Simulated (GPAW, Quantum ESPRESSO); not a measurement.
# The Cl K edge of LiCl with and without a core hole

LiCl, cubic, space group Fm3̄m (No. 225), with a = 5.130 Å. Nearest to the absorbing atom are six Li at 2.56 Å. The Cl K edge was computed with LDA in GPAW, from dipole transitions into the empty bands. Each line is drawn as a Gaussian of 0.9 eV full width that widens to 3.5 eV at 25 eV.

Both curves are for the same site and scaled to the same mean over the first 20 eV, so a change of the whole doesn't show. Each counts energy from its own lowest empty level, which the hole pulls down as well. On this axis features above it can thus move up, and out of the first few eV.

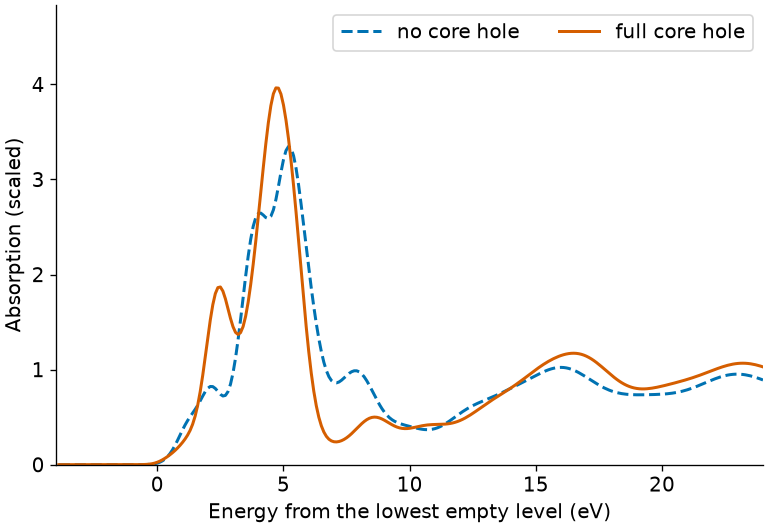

With the hole, the first 6 eV of the scaled curve hold 13 % more weight than without it. Point by point the curves differ by up to 31 % of the greatest height. Only 7.3 Å part a hole from its images, so a larger cell could change the shape somewhat.

Run times and hardware (LDA, LiCl), all on 4 MPI ranks of Arm Neoverse V2, shared host:

| program | run | atoms | k-mesh | cutoff | spectrum's k-mesh | empty bands | core hole | wall time |
| --- | --- | --- | --- | --- | --- | --- | --- | --- |
| Quantum ESPRESSO's pw.x | SCF | 2 | 9×9×9 | 51 Ry | – | – | – | 3.4 s |
| GPAW | core-level spectrum | 2 | 8×8×8 | 500 eV | 8×8×8 | 23 | – | – |
| GPAW | core-level spectrum | 16 | 3×3×3 | 500 eV | 4×4×4 | 163 | FCH | – |

[This study's Quantum ESPRESSO runs used version 7.5.]
